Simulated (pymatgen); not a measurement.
# PbS: X-ray and neutron lines compared

Galena (PbS) in the cubic space group Fm3̄m; a = 5.931 Å. The two patterns below are simulations from the same structure, for Mo Kα radiation (0.7107 Å) and neutrons of 1.594 Å (without magnetic scattering). The axis Q = 4π sin θ/λ doesn’t depend on the wavelength, so lines of the same planes stand at the same place.

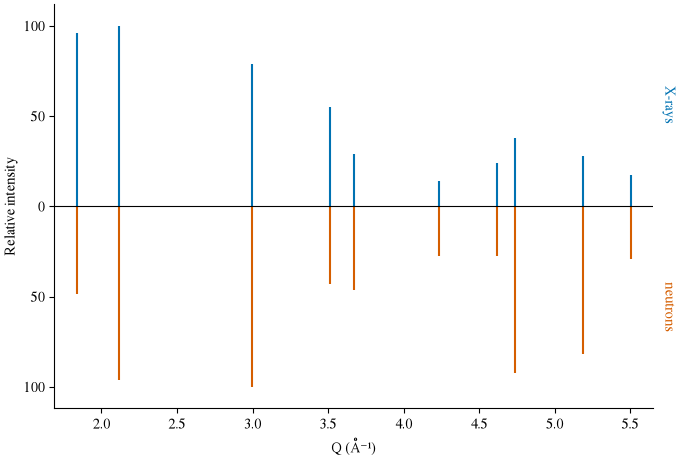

In the range that both cover, (200) (d = 2.966 Å) is the strongest line with X-rays and (220) (d = 2.097 Å) with neutrons. (420) goes from 38 % with X-rays to 93 % with neutrons. (111) goes from 96 % with X-rays to 48 % with neutrons. X-rays scatter from electrons, so Pb with 82 of them outweighs S with 16, and the atoms' scattering falls off towards high Q. Neutrons scatter from nuclei, without such a fall-off, and with scattering lengths that have nothing to do with the number of electrons: 9.4 fm for Pb and 2.8 fm for S. The X-ray pattern was computed with B factors of 0.5 to 0.8 Å², the neutron pattern with the atoms at rest. Both patterns are scaled to their strongest line in the range shown; lines under about 0.5 % are missing.

Measured cost of the runs behind these results (pymatgen, PbS), all on 1 thread of Arm Neoverse N1, shared host:

| run | wall time |
| --- | --- |
| X-ray powder pattern | 3.5 s |
| neutron powder pattern | 3.5 s |
